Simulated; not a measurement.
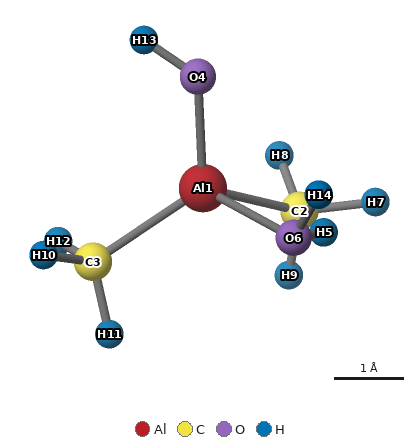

*The input geometry (ball-and-stick view, seen at a tilt; atoms are numbered from 1 in the order of the input). Sticks mark near contacts.*

Geometry relaxation, with input and output: C$_{2}$H$_{9}$AlO$_{2}$ (part 1 of 2)

The run: geometry relaxation of C$_{2}$H$_{9}$AlO$_{2}$. Method and program: RKS PBE0-D4/def2-TZVP.

The geometry is a transition state displaced along its imaginary mode. The reaction was set up to form Al1–O6 and C2–H5 and to break Al1–C2 and H5–O6 (atoms counted from 1 in the order of the input); sticks are drawn by distance alone. Figures and captions count atoms from 1; the log counts them from 0 in places.

The input:
```yaml
crystal:
  periodic: [false, false, false]
  atoms:
    - {symbol: Al, position_ang: [0.202730, -0.354009, -0.053273]}
    - {symbol: C, position_ang: [0.321882, 1.545877, 0.574635]}
    - {symbol: C, position_ang: [-1.449879, -1.271696, 0.424327]}
    - {symbol: O, position_ang: [1.718511, -1.183502, -0.081918]}
    - {symbol: H, position_ang: [0.374601, 1.158532, -1.237730]}
    - {symbol: O, position_ang: [0.213049, 0.468348, -1.804828]}
    - {symbol: H, position_ang: [0.897095, 2.405632, 0.139016]}
    - {symbol: H, position_ang: [0.872119, 1.310525, 1.456179]}
    - {symbol: H, position_ang: [-0.656744, 1.958457, 0.867212]}
    - {symbol: H, position_ang: [-1.564059, -2.266483, -0.012223]}
    - {symbol: H, position_ang: [-2.329096, -0.682208, 0.146959]}
    - {symbol: H, position_ang: [-1.483624, -1.391991, 1.513729]}
    - {symbol: H, position_ang: [1.880000, -1.993211, 0.404032]}
    - {symbol: H, position_ang: [1.003415, 0.295629, -2.336117]}
basis:
  gaussian: {orbitals: def2-TZVP}
hamiltonian: {xc: pbe0, dispersion: d4}
relax: {f_tol: 0.005, max_steps: 200}
```

Hardware: 8 threads of Intel Xeon @ 2.50GHz, 180 GiB of memory available, shared host.

Command:
```bash
dft run in.yaml --threads 8 --pin off --events-out ev --progress --plain --max-ram 19148MiB
```

The program's output:
```
Functional definition: PBE0
  name "PBE0"
  cite "Adamo & Barone, J. Chem. Phys. 110, 6158 (1999) doi:10.1063/1.478522"
  cite "Perdew, Burke & Ernzerhof, Phys. Rev. Lett. 77, 3865 (1996) doi:10.1103/PhysRevLett.77.3865"
  parent pbe
  parameter a = 0.25
  parameter kappa = 0.804
  parameter beta = 0.06672455060314922
  exchange = (1 - a)*pbe_x(kappa = kappa, mu = beta*pi^2/3) + a*exact_x
  correlation = pbe_c(beta = beta)
1337 factors; their error is unknown
mean field evaluation 1: about -12889.1026 eV, gradient 9.7e1 eV
mean field evaluation 2: about -12875.6994 eV, gradient 1.2e2 eV
mean field evaluation 4: about -12906.4690 eV, gradient 5.6e0 eV
mean field evaluation 8: about -12906.5281 eV, gradient 1.0e-1 eV
mean field evaluation 16: about -12906.5383 eV, gradient 3.7e-4 eV
mean field -12906.53832860 eV, -474.3065352102 hartree, gradient 3.2e-5 eV, S^2 0.000000; 0 other end points of the search recorded, 0 dependent functions left out
the calculation of the forces begins
reference -12906.53836426 eV, -474.3065365207 hartree; 25, 25 occupied and 190, 190 virtual orbitals, 1337 factors
relax step   1: F+E_penalty+E_count = -12906.74863093 eV  Δ(F+E_penalty+E_count) = +0.000e0 eV  max|allowed force component| = 4.178e0 eV/Å  Δτ_max = 0.0000 Å  (28 SCF iters, accepted)
these checks for a lower state are left out or cut short: starts, cluster_reference, orbital_swaps, neighbouring_geometries, increment
1337 factors; their error is unknown
mean field -12906.94572452 eV, -474.3215067340 hartree, gradient 9.6e-6 eV, S^2 0.000000; 0 other end points of the search recorded, 0 dependent functions left out
[... from here on the field's lines of each further geometry are left out, up to the last ...]
relax step   2: F+E_penalty+E_count = -12907.15443056 eV  Δ(F+E_penalty+E_count) = -4.058e-1 eV  max|allowed force component| = 6.263e-1 eV/Å  Δτ_max = 0.1936 Å  (30 SCF iters, accepted)
relax step   3: F+E_penalty+E_count = -12907.26057540 eV  Δ(F+E_penalty+E_count) = -1.061e-1 eV  max|allowed force component| = 7.504e-1 eV/Å  Δτ_max = 0.2000 Å  (29 SCF iters, accepted)
relax step   4: F+E_penalty+E_count = -12907.32461627 eV  Δ(F+E_penalty+E_count) = -6.404e-2 eV  max|allowed force component| = 1.637e0 eV/Å  Δτ_max = 0.1942 Å  (30 SCF iters, accepted)
relax step   5: F+E_penalty+E_count = -12907.36909255 eV  Δ(F+E_penalty+E_count) = -4.448e-2 eV  max|allowed force component| = 1.053e0 eV/Å  Δτ_max = 0.1119 Å  (30 SCF iters, accepted)
relax step   6: F+E_penalty+E_count = -12907.42409861 eV  Δ(F+E_penalty+E_count) = -5.501e-2 eV  max|allowed force component| = 3.732e-1 eV/Å  Δτ_max = 0.1472 Å  (29 SCF iters, accepted)
relax step   7: F+E_penalty+E_count = -12907.44429533 eV  Δ(F+E_penalty+E_count) = -2.020e-2 eV  max|allowed force component| = 2.663e-1 eV/Å  Δτ_max = 0.2000 Å  (29 SCF iters, accepted)
relax step   8: F+E_penalty+E_count = -12907.35390819 eV  Δ(F+E_penalty+E_count) = +9.039e-2 eV  max|allowed force component| = 1.245e0 eV/Å  Δτ_max = 0.1999 Å  (29 SCF iters, rejected (line search))
relax step   9: F+E_penalty+E_count = -12907.45359086 eV  Δ(F+E_penalty+E_count) = -9.296e-3 eV  max|allowed force component| = 1.949e-1 eV/Å  Δτ_max = 0.0950 Å  (30 SCF iters, accepted)
relax step  10: F+E_penalty+E_count = -12907.45523674 eV  Δ(F+E_penalty+E_count) = -1.646e-3 eV  max|allowed force component| = 6.570e-2 eV/Å  Δτ_max = 0.0256 Å  (31 SCF iters, accepted)
relax step  11: F+E_penalty+E_count = -12907.45511779 eV  Δ(F+E_penalty+E_count) = +1.189e-4 eV  max|allowed force component| = 7.136e-2 eV/Å  Δτ_max = 0.0179 Å  (31 SCF iters, rejected (line search))
relax step  12: F+E_penalty+E_count = -12907.45571559 eV  Δ(F+E_penalty+E_count) = -4.788e-4 eV  max|allowed force component| = 1.811e-2 eV/Å  Δτ_max = 0.0087 Å  (32 SCF iters, accepted)
relax step  13: F+E_penalty+E_count = -12907.45624481 eV  Δ(F+E_penalty+E_count) = -5.292e-4 eV  max|allowed force component| = 3.194e-2 eV/Å  Δτ_max = 0.0595 Å  (30 SCF iters, accepted)
relax step  14: F+E_penalty+E_count = -12907.45675591 eV  Δ(F+E_penalty+E_count) = -5.111e-4 eV  max|allowed force component| = 3.691e-2 eV/Å  Δτ_max = 0.0366 Å  (31 SCF iters, accepted)
relax step  15: F+E_penalty+E_count = -12907.45697695 eV  Δ(F+E_penalty+E_count) = -2.210e-4 eV  max|allowed force component| = 2.057e-2 eV/Å  Δτ_max = 0.0078 Å  (32 SCF iters, accepted)
relax step  16: F+E_penalty+E_count = -12907.45711373 eV  Δ(F+E_penalty+E_count) = -1.368e-4 eV  max|allowed force component| = 8.673e-3 eV/Å  Δτ_max = 0.0194 Å  (31 SCF iters, accepted)
relax step  17: F+E_penalty+E_count = -12907.45715479 eV  Δ(F+E_penalty+E_count) = -4.106e-5 eV  max|allowed force component| = 6.630e-3 eV/Å  Δτ_max = 0.0160 Å  (31 SCF iters, accepted)
relax step  18: F+E_penalty+E_count = -12907.45716668 eV  Δ(F+E_penalty+E_count) = -1.189e-5 eV  max|allowed force component| = 9.070e-3 eV/Å  Δτ_max = 0.0123 Å  (31 SCF iters, accepted)
the calculation of the forces begins
reference -12907.25094353 eV, -474.3327233259 hartree; 25, 25 occupied and 190, 190 virtual orbitals, 1337 factors
relax step  19: F+E_penalty+E_count = -12907.45717744 eV  Δ(F+E_penalty+E_count) = -1.076e-5 eV  max|allowed force component| = 2.569e-3 eV/Å  Δτ_max = 0.0028 Å  (32 SCF iters, accepted)
1337 factors; their error is unknown
mean field evaluation 160: about -12907.2507 eV, gradient 4.2e-1 eV
```

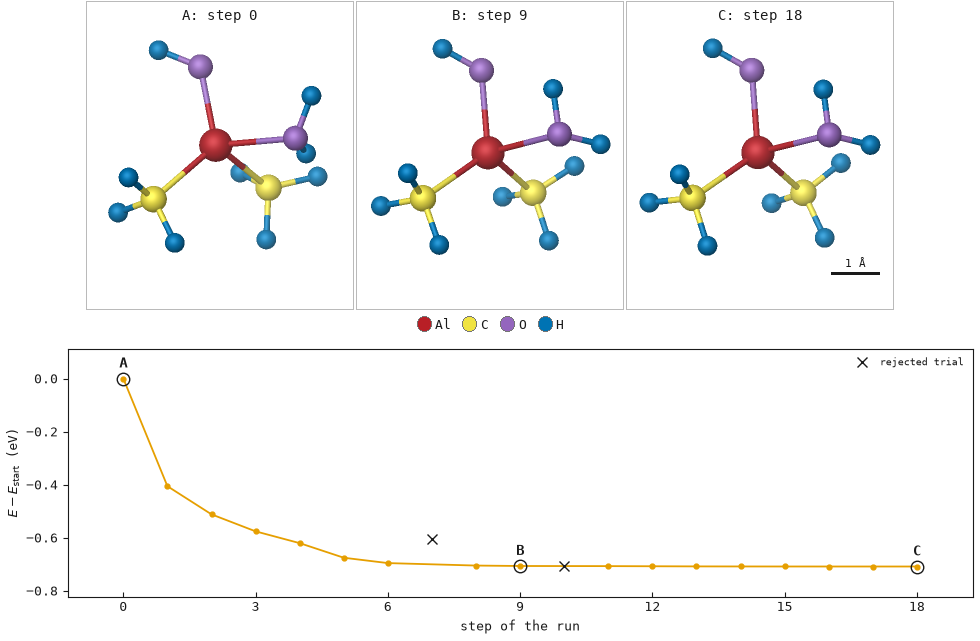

*Frames of the relaxation (ball-and-stick view, seen at a tilt) above the curves, on which the letters mark them (the first geometry is step 0 here and step 1 in the log).*

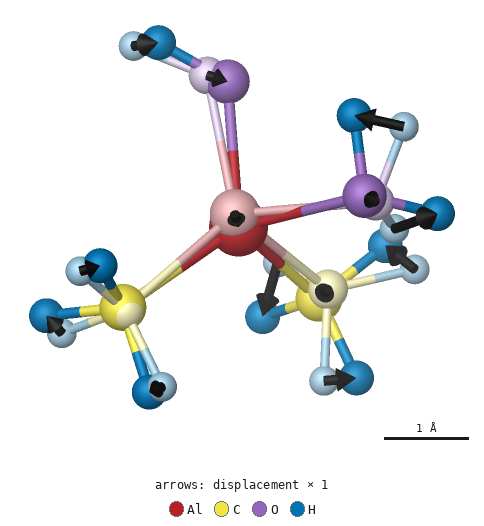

*Start (faint) and end (solid) with the displacements as black arrows, at true length (ball-and-stick view, seen at a tilt). The two geometries are laid on each other by the best rigid fit.*

The largest move after the best rigid fit is that of H5, 0.85 Å. Largest moves by element: H 0.85 Å, C 0.30 Å, O 0.27 Å, Al 0.24 Å. Among the contacts that change: Al1–O6 1.935 → 2.019 Å, H5–O6 0.908 → 0.963 Å, Al1–C2 2.005 → 1.964 Å, C2–H8 1.065 → 1.096 Å. Among the angles that change: Al1–O6–H5 76.0° → 114.5°, Al1–O6–H14 115.2° → 91.8°, C2–Al1–O6 83.1° → 101.0°. Over 18 geometry steps the energy falls by 0.709 eV. Largest force component: 4.2 eV/Å at the start, 0.0026 eV/Å at the end. The line search rejected the trial steps at points 7, 10 (counted from 0) and went back. (Atoms are counted from 1 in the order of the input.)

```
mean field -12907.25090778 eV, -474.3327220119 hartree, gradient 1.6e-5 eV, S^2 0.000000; 1 other end points of the search recorded, 0 dependent functions left out
the calculation of the forces begins
reference -12907.25094353 eV, -474.3327233259 hartree; 25, 25 occupied and 190, 190 virtual orbitals, 1337 factors
Total energy: -12907.45721320 eV, -474.3403035963 hartree
Atom 0 at     0.162623    -0.171163     0.094265 Å, force     0.002285    -0.000562     0.001949 eV/Å
Atom 1 at     0.343666     1.621808     0.875270 Å, force    -0.000594     0.000964    -0.000057 eV/Å
Atom 2 at    -1.414764    -1.274474     0.458279 Å, force    -0.002569     0.000143     0.000586 eV/Å
Atom 3 at     1.660005    -1.004857    -0.274080 Å, force     0.000820    -0.001672    -0.000177 eV/Å
Atom 4 at     0.317797     1.193582    -2.081168 Å, force    -0.000307    -0.000229    -0.000374 eV/Å
Atom 5 at     0.161287     0.265577    -1.877204 Å, force    -0.000345     0.000890    -0.000409 eV/Å
Atom 6 at     1.238871     2.148840     0.527493 Å, force    -0.000734    -0.000469    -0.000147 eV/Å
Atom 7 at     0.424332     1.564823     1.966324 Å, force     0.000060    -0.000409    -0.001053 eV/Å
Atom 8 at    -0.521430     2.261735     0.667213 Å, force     0.000156     0.000209     0.000343 eV/Å
Atom 9 at    -1.494921    -2.127099    -0.223399 Å, force     0.000191     0.000907     0.000227 eV/Å
Atom 10 at    -2.341938    -0.698480     0.370234 Å, force     0.001124    -0.001169     0.000260 eV/Å
Atom 11 at    -1.396011    -1.679401     1.476262 Å, force     0.000443     0.000562    -0.001781 eV/Å
Atom 12 at     1.861910    -1.884201     0.036961 Å, force    -0.000615     0.000938    -0.000116 eV/Å
Atom 13 at     0.998574    -0.216790    -2.016452 Å, force     0.000083    -0.000102     0.000750 eV/Å
Dipole moment:     0.133530     0.111724    -0.470241 e Å
```

Trajectory as extended XYZ (Å, eV, eV/Å), 16 of the 19 frames kept, from step=1 to step=19:
```
14
Properties=species:S:1:pos:R:3:forces:R:3 step=1 energy=-12906.74863
Al    0.2027   -0.3540   -0.0533   -0.0294  -0.2934   0.4267
C     0.3219    1.5459    0.5746   -0.2908   0.8033  -0.3515
C    -1.4499   -1.2717    0.4243    0.0126  -0.0125   0.0363
O     1.7185   -1.1835   -0.0819   -0.0833  -0.0458   0.0370
H     0.3746    1.1585   -1.2377    0.9018   4.1780   2.2330
O     0.2130    0.4683   -1.8048   -0.6384  -3.9105  -3.6433
H     0.8971    2.4056    0.1390   -0.3486  -0.7237   0.0673
H     0.8721    1.3105    1.4562    0.4738   0.0866   1.2446
H    -0.6567    1.9585    0.8672    0.2470  -0.1423   0.0467
H    -1.5641   -2.2665   -0.0122    0.0141  -0.0287  -0.0202
H    -2.3291   -0.6822    0.1470    0.0019  -0.0036  -0.0055
H    -1.4836   -1.3920    1.5137   -0.0457  -0.0297  -0.0075
H     1.8800   -1.9932    0.4040   -0.0549   0.1568  -0.1492
H     1.0034    0.2956   -2.3361   -0.1600  -0.0345   0.0858
14
Properties=species:S:1:pos:R:3:forces:R:3 step=2 energy=-12907.15443
Al    0.1981   -0.3209   -0.0438    0.0433  -0.2215   0.5789
C     0.3326    1.5517    0.6739    0.0114   0.1449  -0.1452
C    -1.4447   -1.2669    0.4224   -0.0150  -0.0418  -0.0312
O     1.7088   -1.1530   -0.1005    0.0323  -0.0772  -0.0335
H     0.3752    1.2048   -1.3478    0.2545   0.6263  -0.4120
O     0.2160    0.3951   -1.8716   -0.2291  -0.2806  -0.2024
H     0.8928    2.3557    0.1535   -0.1081  -0.2816   0.1152
H     0.8687    1.4147    1.6193   -0.0035   0.0787   0.0661
H    -0.6505    1.9745    0.9147    0.0718  -0.0440   0.0207
H    -1.5358   -2.2601   -0.0256   -0.0044  -0.0059  -0.0199
H    -2.3294   -0.6903    0.1351   -0.0277  -0.0137  -0.0044
H    -1.4989   -1.4004    1.5096   -0.0023   0.0035  -0.0243
H     1.8631   -1.9834    0.3476   -0.0279   0.0825  -0.0867
H     1.0041    0.1785   -2.3868    0.0047   0.0304   0.1787
14
Properties=species:S:1:pos:R:3:forces:R:3 step=3 energy=-12907.26058
Al    0.2258   -0.2867    0.0478   -0.2096  -0.0561   0.0386
C     0.3340    1.5889    0.7359    0.1469  -0.0629   0.0062
C    -1.4328   -1.2622    0.4099    0.0361  -0.0301   0.0993
O     1.7217   -1.1366   -0.1296    0.0436  -0.0900   0.0771
H     0.4107    1.2338   -1.4587   -0.0050  -0.4897  -0.7504
O     0.1760    0.3512   -1.8428    0.1780   0.5528   0.2695
H     0.9012    2.3650    0.1928   -0.0488  -0.1853   0.0093
H     0.8531    1.5058    1.6983   -0.0441   0.0885   0.0588
H    -0.6553    2.0136    0.9382    0.0231  -0.0475   0.0157
H    -1.4873   -2.2451   -0.0689    0.0369   0.0095   0.0308
H    -2.3146   -0.6977    0.0878    0.0415   0.0280   0.0087
H    -1.5395   -1.4172    1.4906   -0.0619  -0.0586  -0.0346
H     1.8698   -2.0114    0.2297   -0.0318   0.1480  -0.0714
H     0.9373   -0.0016   -2.3311   -0.1048   0.1933   0.2424
14
Properties=species:S:1:pos:R:3:forces:R:3 step=5 energy=-12907.36909
Al    0.1978   -0.2322    0.0872   -0.0273  -0.0414  -0.0196
C     0.3349    1.5954    0.8404    0.0420   0.0112  -0.1248
C    -1.4335   -1.2623    0.4328    0.0275  -0.0536   0.0219
O     1.6930   -1.0651   -0.1959    0.1457  -0.2618   0.1003
H     0.4419    1.2422   -1.7358   -0.2126  -0.8976  -0.3996
O     0.1929    0.2956   -1.8682    0.3062   1.0532   0.1109
H     0.9465    2.3077    0.2674   -0.0037  -0.0660   0.0031
H     0.8007    1.5633    1.8319   -0.0523  -0.0334   0.0003
H    -0.6504    2.0580    0.9643    0.0088  -0.0097   0.0326
H    -1.4538   -2.2321   -0.0754    0.0043   0.0316  -0.0102
H    -2.3166   -0.7034    0.1048   -0.0164  -0.0123   0.0119
H    -1.5685   -1.4618    1.5024   -0.0001   0.0227  -0.0267
H     1.8492   -1.9593    0.1081   -0.0049   0.1507  -0.0275
H     0.9660   -0.1461   -2.2641   -0.2173   0.1066   0.3274
```

The PBE0-D4/def2-TZVP run behind this (14 atoms in its input) took 88 s of wall time on 8 threads of Intel Xeon at 2.5 GHz. The machine was shared, so the time is rough. The program was a development build.
